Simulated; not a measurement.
# The cluster Rb₃F₃: single points with varied inputs

How do the results and run time of the cluster Rb₃F₃ respond when the settings are drawn wide?

Computed with an electronic-structure code, Gaussian basis. Level: the settings change from run to run.

1 further run of the same task is left out (set aside as unsound or not needed). Runs told in other sessions of the task aren't counted.

**1. The molecule**

The structure was relaxed beforehand with PBE0-D4/def2-SVP. Rb takes a core potential in def2 sets; no spin-orbit term is included.

6 atoms, charge 0, spin multiplicity 1.

Atoms are counted from 1 here; the program's logs count them from 0.

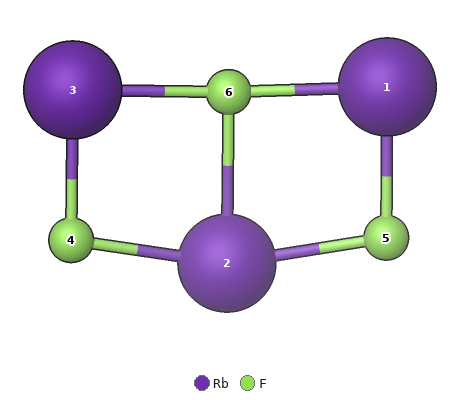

The geometry (rubidium purple, fluorine green); atoms are numbered from 1 in the order of the file.

**2. wPBEh/def2-TZVP**

Set apart from the defaults: charge -1, multiplicity 2, the search for lower states set to light.

in.yaml

```yaml
crystal:
  periodic: [false, false, false]
  atoms:
    - {symbol: Rb, position_ang: [1.578260, 2.348608, -0.199913]}
    - {symbol: Rb, position_ang: [0.760029, -1.370139, 0.209250]}
    - {symbol: Rb, position_ang: [-2.822664, -0.095651, -0.297405]}
    - {symbol: F, position_ang: [-1.682168, -2.170604, 0.282779]}
    - {symbol: F, position_ang: [2.715513, 0.285357, 0.429173]}
    - {symbol: F, position_ang: [-0.548970, 1.002429, -0.423874]}
basis:
  gaussian: {orbitals: def2-TZVP}
total_charge: -1
magnetization: {spin_polarized: true, initial_magnetization: 1}
hamiltonian: {xc: {name: wPBEh}}
scf: {lower_state_search: light}
```

Launch:

```bash
$ dft run in.yaml --threads 4 --pin off --events-out ev --progress --plain --max-ram 3916MiB
```

Log:

```text
Functional definition: wPBEh
  name "wPBEh"
  cite "Heyd, Scuseria & Ernzerhof, J. Chem. Phys. 118, 8207 (2003) doi:10.1063/1.1564060"
  cite "Krukau, Vydrov, Izmaylov & Scuseria, J. Chem. Phys. 125, 224106 (2006) doi:10.1063/1.2404663"
  cite "Heyd & Scuseria, J. Chem. Phys. 120, 7274 (2004) doi:10.1063/1.1668634"
  cite "Ernzerhof & Perdew, J. Chem. Phys. 109, 3313 (1998) doi:10.1063/1.476928"
  cite "Perdew, Burke & Ernzerhof, Phys. Rev. Lett. 77, 3865 (1996) doi:10.1103/PhysRevLett.77.3865"
  parent pbe
  parameter a = 0.25
  parameter omega = 0.11/bohr
  exchange = wpbe_x - a*pbe_x_sr(omega) + a*exact_x_sr(omega)
  correlation = pbe_c
1440 factors; their error is unknown
298 factors; integrals over basis functions are off by at most 1.6e-5 eV
mean field evaluation 1: about -10119.7093 eV, gradient 1.9e1 eV
mean field evaluation 2: about -10115.4342 eV, gradient 4.4e1 eV
mean field evaluation 4: about -10121.3312 eV, gradient 8.2e-1 eV
mean field evaluation 8: about -10121.3324 eV, gradient 2.2e-1 eV
mean field evaluation 16: about -10121.3710 eV, gradient 6.1e-4 eV
mean field evaluation 32: about -10120.8625 eV, gradient 1.1e0 eV
mean field -10121.37096485 eV, -371.9535224465 hartree, gradient 7.0e-6 eV, S^2 0.750037; 10 other end points of the search recorded, 0 dependent functions left out
reference -10121.37104478 eV, -371.9535253839 hartree; 28, 27 occupied and 164, 165 virtual orbitals, 1440 factors
Total energy: -10121.37104478 eV, -371.9535253839 hartree
```

It took 33 s on 4 threads of Arm Neoverse V1, shared host; peak memory 1.1 GiB.

⟨S²⟩ 0.750.

**3. PBE0/def2-TZVP**

This run has atoms shaken by 0.08 Å, the search for lower states set to off.

in.yaml

```yaml
crystal:
  periodic: [false, false, false]
  atoms:
    - {symbol: Rb, position_ang: [1.595487, 2.355509, -0.157896]}
    - {symbol: Rb, position_ang: [0.815123, -1.299072, 0.084260]}
    - {symbol: Rb, position_ang: [-2.896608, 0.014762, -0.396168]}
    - {symbol: F, position_ang: [-1.623381, -2.157981, 0.190186]}
    - {symbol: F, position_ang: [2.508270, 0.222806, 0.454018]}
    - {symbol: F, position_ang: [-0.545626, 0.938531, -0.413065]}
basis:
  gaussian: {orbitals: def2-TZVP}
hamiltonian: {xc: {name: PBE0}}
scf: {lower_state_search: off}
output: {forces: true}
```

Same command.

Log, cut to the lines that bear on the results:

```text
Functional definition: PBE0
  name "PBE0"
  cite "Adamo & Barone, J. Chem. Phys. 110, 6158 (1999) doi:10.1063/1.478522"
  cite "Perdew, Burke & Ernzerhof, Phys. Rev. Lett. 77, 3865 (1996) doi:10.1103/PhysRevLett.77.3865"
  parent pbe
[...]
1440 factors; their error is unknown
[...]
mean field -10120.06717829 eV, -371.9056091741 hartree, gradient 8.5e-7 eV, S^2 0.000000; 0 other end points of the search recorded, 0 dependent functions left out
[...]
reference -10120.06726118 eV, -371.9056122203 hartree; 27, 27 occupied and 165, 165 virtual orbitals, 1440 factors
Total energy: -10120.06726118 eV, -371.9056122203 hartree
Atom 0 at     1.595487     2.355509    -0.157896 Å, force    -0.183530     0.395353    -0.079619 eV/Å
Atom 1 at     0.815123    -1.299072     0.084260 Å, force    -1.113763    -1.476808    -0.210204 eV/Å
Atom 2 at    -2.896608     0.014762    -0.396168 Å, force     0.182124    -0.464623     0.127524 eV/Å
Atom 3 at    -1.623381    -2.157981     0.190186 Å, force    -0.418913     0.217423    -0.080282 eV/Å
Atom 4 at     2.508270     0.222806     0.454018 Å, force     1.573992     0.831582     0.387769 eV/Å
Atom 5 at    -0.545626     0.938531    -0.413065 Å, force    -0.039910     0.497072    -0.145188 eV/Å
Dipole moment:    -0.616546     1.706404    -0.540422 e Å
Checks for a lower state left out: stability, starts, cluster_reference, orbital_swaps, neighbouring_geometries, increment
```

Run time: 2.9 s. Hardware: 4 threads of Arm Neoverse V1, shared host.

Largest force 1.862 eV/Å, dipole 9.09 D.

**4. r2SCAN0/def2-SVPD**

This run has relativity set to scalar.

in.yaml

```yaml
crystal:
  periodic: [false, false, false]
  atoms:
    - {symbol: Rb, position_ang: [1.578260, 2.348608, -0.199913]}
    - {symbol: Rb, position_ang: [0.760029, -1.370139, 0.209250]}
    - {symbol: Rb, position_ang: [-2.822664, -0.095651, -0.297405]}
    - {symbol: F, position_ang: [-1.682168, -2.170604, 0.282779]}
    - {symbol: F, position_ang: [2.715513, 0.285357, 0.429173]}
    - {symbol: F, position_ang: [-0.548970, 1.002429, -0.423874]}
basis:
  gaussian: {orbitals: def2-SVPD}
hamiltonian: {xc: {name: r2SCAN0}, pseudopotentials: {relativity: scalar}}
scf: {omitted_lower_state_checks: [starts]}
output: {forces: true}
```

Launched as before.

Log, cut to the lines that bear on the results:

```text
Functional definition: r2SCAN0
  name "r2SCAN0"
  cite "Bursch, Neugebauer, Ehlert & Grimme, J. Chem. Phys. 156, 134105 (2022) doi:10.1063/5.0086040"
  cite "Furness, Kaplan, Ning, Perdew & Sun, J. Phys. Chem. Lett. 11, 8208 (2020) doi:10.1021/acs.jpclett.0c02405"
  cite "Furness, Kaplan, Ning, Perdew & Sun, J. Phys. Chem. Lett. 11, 9248 (2020) doi:10.1021/acs.jpclett.0c03077"
  parent r2scan
[...]
1434 factors; integrals over basis functions are off by at most 5.8e-4 eV
[...]
mean field -10121.27207300 eV, -371.9498882382 hartree, gradient 3.2e-5 eV, S^2 0.000000; 0 other end points of the search recorded, 0 dependent functions left out
[...]
reference -10121.27210253 eV, -371.9498893234 hartree; 27, 27 occupied and 123, 123 virtual orbitals, 1434 factors
Total energy: -10121.27210253 eV, -371.9498893234 hartree
Relativity: scalar
Atom 0 at     1.578260     2.348608    -0.199913 Å, force     0.049434     0.283745    -0.035862 eV/Å
Atom 1 at     0.760029    -1.370139     0.209250 Å, force     0.068135    -0.129548     0.014586 eV/Å
Atom 2 at    -2.822664    -0.095651    -0.297405 Å, force    -0.259709     0.109365    -0.045262 eV/Å
Atom 3 at    -1.682168    -2.170604     0.282779 Å, force    -0.035258    -0.238126     0.055699 eV/Å
Atom 4 at     2.715513     0.285357     0.429173 Å, force     0.214083    -0.093968     0.060184 eV/Å
Atom 5 at    -0.548970     1.002429    -0.423874 Å, force    -0.036685     0.068533    -0.049345 eV/Å
Dipole moment:    -0.771085     1.403936    -0.458049 e Å
Checks for a lower state left out: starts
```

It took 7 s on 4 threads of Arm Neoverse V1, shared host.

Largest force 0.290 eV/Å, dipole 8.00 D.

**5. All runs side by side**

```tsv
level	charge	multiplicity	geometry	functions	energy (eV)	time
wPBEh/def2-TZVP	-1	2	relaxed	192	-10121.371	33 s
PBE0/def2-TZVP	0	1	shaken	192	-10120.067	2.9 s
r2SCAN0/def2-SVPD	0	1	relaxed	150	-10121.272	7 s
```

**6. Outcome**

| quantity | value |
| --- | --- |
| runs | 3 |
| quickest | PBE0/def2-TZVP, 2.9 s |
| slowest | wPBEh/def2-TZVP, 33 s |

The runs differ in state or geometry as well as level, so their energies can't be set against each other. Run time spans a factor of 11, from PBE0/def2-TZVP to wPBEh/def2-TZVP. The jobs differ in tasks and options as well as level. At the PBE0-D4/def2-SVP geometry and in the same state, the sound runs without point charges leave forces up to 0.29 eV/Å (r2SCAN0/def2-SVPD), against 1.9 eV/Å where the atoms were moved.
